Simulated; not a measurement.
**GaH5O2Si: single points with varied inputs**

Aim: run GaH5O2Si under a spread of inputs, and see what each costs and gives.

Computed with an electronic-structure code, Gaussian basis. Level: the settings change from run to run.

### 1 The relaxed structure

The geometry comes from an earlier relaxation with PBE0-D4 in a triple-zeta def2 set; it is a stationary point, not always the lowest conformer.

SMILES `O[SiH2][GaH][OH]`, 9 atoms, charge 0, spin multiplicity 1.

Atoms are counted from 1 here; the program's logs count them from 0.

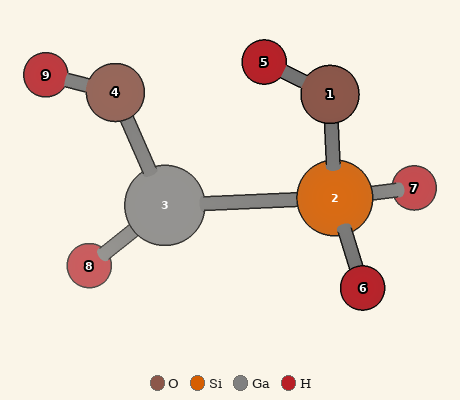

The geometry (oxygen brown, silicon orange, gallium grey, hydrogen red); atoms are numbered from 1 in the order of the file.

As a file:

```mol
GaH5O2Si
  3D, bonds by distance, orders not assigned

  9  8  0  0  0  0  0  0  0  0999 V2000
   -0.7174    1.6236   -0.6100 O   0  0
    0.8053    0.9889   -0.5536 Si  0  0
    0.4023   -1.1579    0.4487 Ga  0  0
   -1.3934   -1.0077    0.6496 O   0  0
   -1.3887    1.0320   -0.2491 H   0  0
    1.7087    1.8575    0.2513 H   0  0
    1.3910    0.9056   -1.9204 H   0  0
    1.0534   -2.4962    0.9398 H   0  0
   -1.8613   -1.7459    1.0437 H   0  0
  1  2  8  0
  2  3  8  0
  3  4  8  0
  1  5  8  0
  2  6  8  0
  2  7  8  0
  3  8  8  0
  4  9  8  0
M  END
```

### 2 BHLYP/6-31G*

This run has multiplicity 3, D4 dispersion.

Contents of in.yaml:

```yaml
crystal:
  periodic: [false, false, false]
  atoms:
    - {symbol: O, position_ang: [-0.717364, 1.623574, -0.610046]}
    - {symbol: Si, position_ang: [0.805283, 0.988905, -0.553566]}
    - {symbol: Ga, position_ang: [0.402281, -1.157905, 0.448693]}
    - {symbol: O, position_ang: [-1.393379, -1.007744, 0.649635]}
    - {symbol: H, position_ang: [-1.388693, 1.032035, -0.249132]}
    - {symbol: H, position_ang: [1.708726, 1.857539, 0.251298]}
    - {symbol: H, position_ang: [1.391025, 0.905617, -1.920381]}
    - {symbol: H, position_ang: [1.053406, -2.496163, 0.939804]}
    - {symbol: H, position_ang: [-1.861275, -1.745869, 1.043704]}
basis:
  gaussian: {orbitals: "6-31G*"}
magnetization: {spin_polarized: true, initial_magnetization: 2}
hamiltonian: {xc: {name: BHLYP}, dispersion: d4}
output: {forces: true}
```

Started as:

```
$ dft run in.yaml --threads 2 --pin off --events-out ev --progress --plain --max-ram 22528MiB --backend cpu
```

Standard output, cut to the lines that bear on the results:

```text
Functional definition: BHLYP
  name "BHLYP"
  cite "Becke, J. Chem. Phys. 98, 1372 (1993) doi:10.1063/1.464304"
  cite "Becke, Phys. Rev. A 38, 3098 (1988) doi:10.1103/PhysRevA.38.3098"
  cite "Lee, Yang & Parr, Phys. Rev. B 37, 785 (1988) doi:10.1103/PhysRevB.37.785"
[...]
887 factors; integrals over basis functions are off by at most 9.0e-4 eV
[...]
mean field -64417.09002396 eV, -2367.2843949088 hartree, gradient 8.1e-5 eV, S^2 2.005132; 0 other end points of the search recorded, 0 dependent functions left out
[...]
reference -64417.09020923 eV, -2367.2844017171 hartree; 34, 32 occupied and 60, 62 virtual orbitals, 887 factors
Total energy: -64417.34877153 eV, -2367.2939037064 hartree
Atom 0 at    -0.717364     1.623574    -0.610046 Å, force     0.753537    -0.914935     0.291667 eV/Å
Atom 1 at     0.805283     0.988905    -0.553566 Å, force     0.023988     2.026659    -0.894155 eV/Å
Atom 2 at     0.402281    -1.157905     0.448693 Å, force    -0.632305    -1.821702     0.891841 eV/Å
Atom 3 at    -1.393379    -1.007744     0.649635 Å, force    -0.554298     0.809084    -0.273455 eV/Å
Atom 4 at    -1.388693     1.032035    -0.249132 Å, force    -0.349031    -0.026066     0.064252 eV/Å
Atom 5 at     1.708726     1.857539     0.251298 Å, force    -0.080121    -0.294077     0.062369 eV/Å
Atom 6 at     1.391025     0.905617    -1.920381 Å, force    -0.059468    -0.238502     0.191947 eV/Å
Atom 7 at     1.053406    -2.496163     0.939804 Å, force     0.578547     0.411320    -0.266350 eV/Å
Atom 8 at    -1.861275    -1.745869     1.043704 Å, force     0.319151     0.048220    -0.068115 eV/Å
Dipole moment:     0.258844     0.004143    -0.038769 e Å
```

It took 4.1 s on 2 threads of AMD EPYC 7R13, shared host.

Largest force 2.215 eV/Å, dipole 1.26 D, ⟨S²⟩ 2.005.

### 3 revPBE/cc-pVDZ

Options: multiplicity 3, the search for lower states set to light.

in.yaml, as its differences from that of step 2:

```diff
@@ -13,5 +13,6 @@
 basis:
-  gaussian: {orbitals: "6-31G*"}
+  gaussian: {orbitals: cc-pVDZ}
 magnetization: {spin_polarized: true, initial_magnetization: 2}
-hamiltonian: {xc: {name: BHLYP}, dispersion: d4}
+hamiltonian: {xc: {name: revPBE}}
+scf: {lower_state_search: light}
 output: {forces: true}
```

Launched as before.

Standard output, cut to the lines that bear on the results:

```text
Functional definition: revPBE
  name "revPBE"
  cite "Zhang & Yang, Phys. Rev. Lett. 80, 890 (1998) doi:10.1103/PhysRevLett.80.890"
  cite "Perdew, Burke & Ernzerhof, Phys. Rev. Lett. 77, 3865 (1996) doi:10.1103/PhysRevLett.77.3865"
[...]
1176 factors; their error is unknown
[...]
mean field -64420.86056974 eV, -2367.4229599102 hartree, gradient 9.1e-6 eV, S^2 2.002451; 8 other end points of the search recorded, 0 dependent functions left out
[...]
reference -64420.86062541 eV, -2367.4229619563 hartree; 34, 32 occupied and 64, 66 virtual orbitals, 1176 factors
Total energy: -64420.86062541 eV, -2367.4229619563 hartree
Atom 0 at    -0.717364     1.623574    -0.610046 Å, force    -0.444205     0.560547    -0.210564 eV/Å
Atom 1 at     0.805283     0.988905    -0.553566 Å, force     1.213363     0.585835    -0.359969 eV/Å
Atom 2 at     0.402281    -1.157905     0.448693 Å, force     0.162026    -1.398913     0.598430 eV/Å
Atom 3 at    -1.393379    -1.007744     0.649635 Å, force    -1.022631     1.403872    -0.605963 eV/Å
Atom 4 at    -1.388693     1.032035    -0.249132 Å, force    -0.924979    -0.588987     0.399845 eV/Å
Atom 5 at     1.708726     1.857539     0.251298 Å, force     0.329030     0.230469     0.401325 eV/Å
Atom 6 at     1.391025     0.905617    -1.920381 Å, force     0.196666    -0.187753    -0.505638 eV/Å
Atom 7 at     1.053406    -2.496163     0.939804 Å, force     0.683415     0.054649    -0.158927 eV/Å
Atom 8 at    -1.861275    -1.745869     1.043704 Å, force    -0.192686    -0.659718     0.441460 eV/Å
Dipole moment:     0.085109     0.024046    -0.024551 e Å
```

Wall time 11 s (2 threads of AMD EPYC 7R13, shared host).

Largest force 1.840 eV/Å, dipole 0.44 D, ⟨S²⟩ 2.002.

### 4 SPW92/cc-pVDZ

Set apart from the defaults: multiplicity 3, atoms shaken by 0.08 Å.

Contents of in.yaml:

```yaml
crystal:
  periodic: [false, false, false]
  atoms:
    - {symbol: O, position_ang: [-0.751169, 1.469465, -0.540976]}
    - {symbol: Si, position_ang: [0.765857, 0.985722, -0.380494]}
    - {symbol: Ga, position_ang: [0.328476, -1.177015, 0.456216]}
    - {symbol: O, position_ang: [-1.432110, -1.115356, 0.715965]}
    - {symbol: H, position_ang: [-1.438546, 1.100742, -0.138442]}
    - {symbol: H, position_ang: [1.843335, 1.877595, 0.230595]}
    - {symbol: H, position_ang: [1.465825, 0.972315, -2.046262]}
    - {symbol: H, position_ang: [1.073331, -2.525952, 0.844399]}
    - {symbol: H, position_ang: [-1.906722, -1.767100, 0.963619]}
basis:
  gaussian: {orbitals: cc-pVDZ}
magnetization: {spin_polarized: true, initial_magnetization: 2}
hamiltonian: {xc: {name: SPW92}}
output: {forces: true}
```

Same command.

Standard output, cut to the lines that bear on the results:

```text
Functional definition: SPW92
  name "SPW92"
  cite "Dirac, Proc. Camb. Phil. Soc. 26, 376 (1930) doi:10.1017/S0305004100016108"
  cite "Slater, Phys. Rev. 81, 385 (1951) doi:10.1103/PhysRev.81.385"
  cite "Perdew & Wang, Phys. Rev. B 45, 13244 (1992) doi:10.1103/PhysRevB.45.13244"
[...]
1176 factors; their error is unknown
[...]
mean field -64281.93224475 eV, -2362.3174381361 hartree, gradient 8.9e-6 eV, S^2 2.002126; 8 other end points of the search recorded, 0 dependent functions left out
[...]
reference -64281.93228539 eV, -2362.3174396294 hartree; 34, 32 occupied and 64, 66 virtual orbitals, 1176 factors
Total energy: -64281.93228539 eV, -2362.3174396294 hartree
Atom 0 at    -0.751169     1.469465    -0.540976 Å, force     3.720574     3.778922    -3.160004 eV/Å
Atom 1 at     0.765857     0.985722    -0.380494 Å, force     3.407218    -0.449755    -2.151056 eV/Å
Atom 2 at     0.328476    -1.177015     0.456216 Å, force     0.000396    -0.921993     0.215745 eV/Å
Atom 3 at    -1.432110    -1.115356     0.715965 Å, force     5.196220     8.444661    -3.124072 eV/Å
Atom 4 at    -1.438546     1.100742    -0.138442 Å, force    -5.584270    -3.117406     3.308283 eV/Å
Atom 5 at     1.843335     1.877595     0.230595 Å, force    -0.417521     0.066569     0.351271 eV/Å
Atom 6 at     1.465825     0.972315    -2.046262 Å, force    -0.901127    -0.166028     1.597514 eV/Å
Atom 7 at     1.073331    -2.525952     0.844399 Å, force     0.347543     0.401772    -0.062592 eV/Å
Atom 8 at    -1.906722    -1.767100     0.963619 Å, force    -5.769032    -8.036742     3.024910 eV/Å
Dipole moment:    -0.055728    -0.011812     0.113789 e Å
```

Run time: 3.8 s. Hardware: 2 threads of AMD EPYC 7R13, shared host.

Largest force 10.396 eV/Å, dipole 0.61 D, ⟨S²⟩ 2.002.

### 5 MP2/cc-pVDZ

Options: correlated electrons set to outside_noble_gas.

Contents of in.yaml:

```yaml
crystal:
  periodic: [false, false, false]
  atoms:
    - {symbol: O, position_ang: [-0.717364, 1.623574, -0.610046]}
    - {symbol: Si, position_ang: [0.805283, 0.988905, -0.553566]}
    - {symbol: Ga, position_ang: [0.402281, -1.157905, 0.448693]}
    - {symbol: O, position_ang: [-1.393379, -1.007744, 0.649635]}
    - {symbol: H, position_ang: [-1.388693, 1.032035, -0.249132]}
    - {symbol: H, position_ang: [1.708726, 1.857539, 0.251298]}
    - {symbol: H, position_ang: [1.391025, 0.905617, -1.920381]}
    - {symbol: H, position_ang: [1.053406, -2.496163, 0.939804]}
    - {symbol: H, position_ang: [-1.861275, -1.745869, 1.043704]}
basis:
  gaussian: {orbitals: cc-pVDZ}
hamiltonian: {xc: {name: HF}}
correlation: {method: mp2, electrons: outside_noble_gas}
output: {forces: true}
```

Same command.

Standard output, cut to the lines that bear on the results:

```text
Functional definition: HF
  name "HF"
  cite "Fock, Z. Phys. 61, 126 (1930) doi:10.1007/BF01340294"
  parent pbe
[...]
978 factors; integrals over basis functions are off by at most 1.1e-3 eV
[...]
mean field -64350.76404773 eV, -2364.8469602395 hartree, gradient 8.6e-7 eV, S^2 0.000000; 0 other end points of the search recorded, 0 dependent functions left out
21 core orbitals not correlated, not the lowest: weight in the atoms' cores, before any rotation towards them, 0.794 or more for the frozen orbitals, at most 0.205 for the correlated occupied ones
reference -64350.76404773 eV, -2364.8469602395 hartree; 12, 12 occupied and 65, 65 virtual orbitals, 978 factors
second order -14.76067605 eV of doubles, -0.00000000 eV of singles
[...]
Total energy: -64365.52472378 eV, -2365.3894050793 hartree
Atom 0 at    -0.717364     1.623574    -0.610046 Å, force    -1.192924     0.841543    -0.195947 eV/Å
Atom 1 at     0.805283     0.988905    -0.553566 Å, force     1.348007    -0.320365    -0.055884 eV/Å
Atom 2 at     0.402281    -1.157905     0.448693 Å, force     0.270871    -0.254346     0.071114 eV/Å
Atom 3 at    -1.393379    -1.007744     0.649635 Å, force    -0.260667     0.437030    -0.153277 eV/Å
Atom 4 at    -1.388693     1.032035    -0.249132 Å, force    -0.150842    -0.251897     0.133680 eV/Å
Atom 5 at     1.708726     1.857539     0.251298 Å, force     0.040704     0.028240     0.007856 eV/Å
Atom 6 at     1.391025     0.905617    -1.920381 Å, force     0.035116     0.008244    -0.035452 eV/Å
Atom 7 at     1.053406    -2.496163     0.939804 Å, force     0.137979    -0.135393     0.038955 eV/Å
Atom 8 at    -1.861275    -1.745869     1.043704 Å, force    -0.228244    -0.353057     0.188955 eV/Å
Dipole moment:     0.041760    -0.512304     0.219392 e Å
```

Run time: 2.6 s. Hardware: 2 threads of AMD EPYC 7R13, shared host.

Largest force 1.473 eV/Å, dipole 2.68 D.

### 6 B2PLYP/cc-pVDZ

in.yaml, as its differences from that of step 5:

```diff
@@ -14,4 +14,3 @@
   gaussian: {orbitals: cc-pVDZ}
-hamiltonian: {xc: {name: HF}}
-correlation: {method: mp2, electrons: outside_noble_gas}
+hamiltonian: {xc: {name: B2PLYP}}
 output: {forces: true}
```

The command is unchanged.

Standard output, cut to the lines that bear on the results:

```text
Functional definition: B2PLYP
  name "B2PLYP"
  cite "Grimme, J. Chem. Phys. 124, 034108 (2006) doi:10.1063/1.2148954"
  cite "Becke, Phys. Rev. A 38, 3098 (1988) doi:10.1103/PhysRevA.38.3098"
  cite "Lee, Yang & Parr, Phys. Rev. B 37, 785 (1988) doi:10.1103/PhysRevB.37.785"
[...]
978 factors; integrals over basis functions are off by at most 1.1e-3 eV
[...]
mean field -64408.44482623 eV, -2366.9666897519 hartree, gradient 4.7e-6 eV, S^2 0.000000; 0 other end points of the search recorded, 0 dependent functions left out
16 core orbitals not correlated: weight in the atoms' cores, before any rotation towards them, 1.000 or more for the frozen orbitals, at most 0.000 for the correlated occupied ones
reference -64408.44499729 eV, -2366.9666960383 hartree; 17, 17 occupied and 65, 65 virtual orbitals, 978 factors
second order -18.96057144 eV of doubles, -0.00000000 eV of singles
[...]
Total energy: -64413.56435158 eV, -2367.1548288385 hartree
Atom 0 at    -0.717364     1.623574    -0.610046 Å, force    -1.056523     0.729099    -0.166256 eV/Å
Atom 1 at     0.805283     0.988905    -0.553566 Å, force     1.153089    -0.426437     0.019117 eV/Å
Atom 2 at     0.402281    -1.157905     0.448693 Å, force     0.323657    -0.147510     0.016404 eV/Å
Atom 3 at    -1.393379    -1.007744     0.649635 Å, force    -0.170754     0.394544    -0.147969 eV/Å
Atom 4 at    -1.388693     1.032035    -0.249132 Å, force    -0.182257    -0.221023     0.124612 eV/Å
Atom 5 at     1.708726     1.857539     0.251298 Å, force     0.063189     0.051414     0.055429 eV/Å
Atom 6 at     1.391025     0.905617    -1.920381 Å, force     0.042870    -0.012655    -0.088414 eV/Å
Atom 7 at     1.053406    -2.496163     0.939804 Å, force     0.046021    -0.043642     0.012328 eV/Å
Atom 8 at    -1.861275    -1.745869     1.043704 Å, force    -0.219293    -0.323790     0.174750 eV/Å
Dipole moment:     0.043351    -0.487987     0.208513 e Å
```

Wall time 6 s (2 threads of AMD EPYC 7R13, shared host).

Largest force 1.294 eV/Å, dipole 2.56 D.

(Continued in part 2 of 2.)
